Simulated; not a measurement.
# Electronic density of states of 1T-MoS₂ monolayer

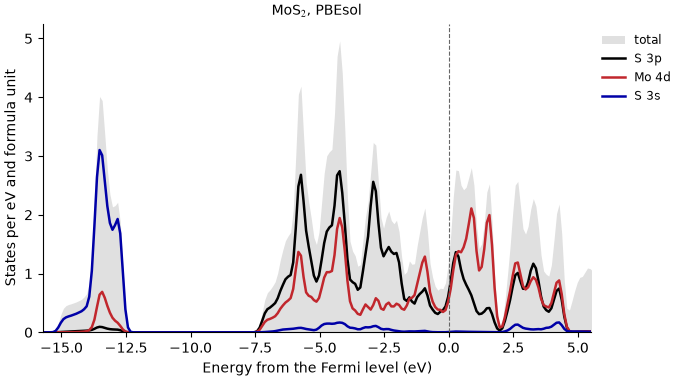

1T-MoS₂ monolayer, a = 3.171 Å in the plane. Calculated with the PBEsol functional (a plane-wave cutoff of 420 eV and 24 × 24 × 1 k-points). The curves are smoothed (Gaussian, σ = 0.1 eV). Zero is the Fermi level. Much of the empty weight without a curve is what the projection leaves unassigned; the run counts them as Mo 5p, though other empty shells have a part in them.

At the Fermi level the density of states is 1.2 states per eV and formula unit, a mix of S 3p (53 %) and Mo 4d (44 %). From the Fermi level filled states run without a break down to −7.3 eV; the lowest 1 eV of this range is a mix of S 3p (58 %) and Mo 4d (32 %). The highest peak of filled states in the plot, at about −4.2 eV, is a mix of S 3p (55 %) and Mo 4d (39 %).

This form is metastable: the sheets' stable form is the 1H one, and the 1T form distorts in a doubled cell.

Cost of the run (SCF, bands and DOS, PBEsol, MoS2, 3 atoms, k-mesh 24×24×1, cutoff 420 eV): 4.8 s of wall time on 4 threads of Arm Neoverse V2, shared host.
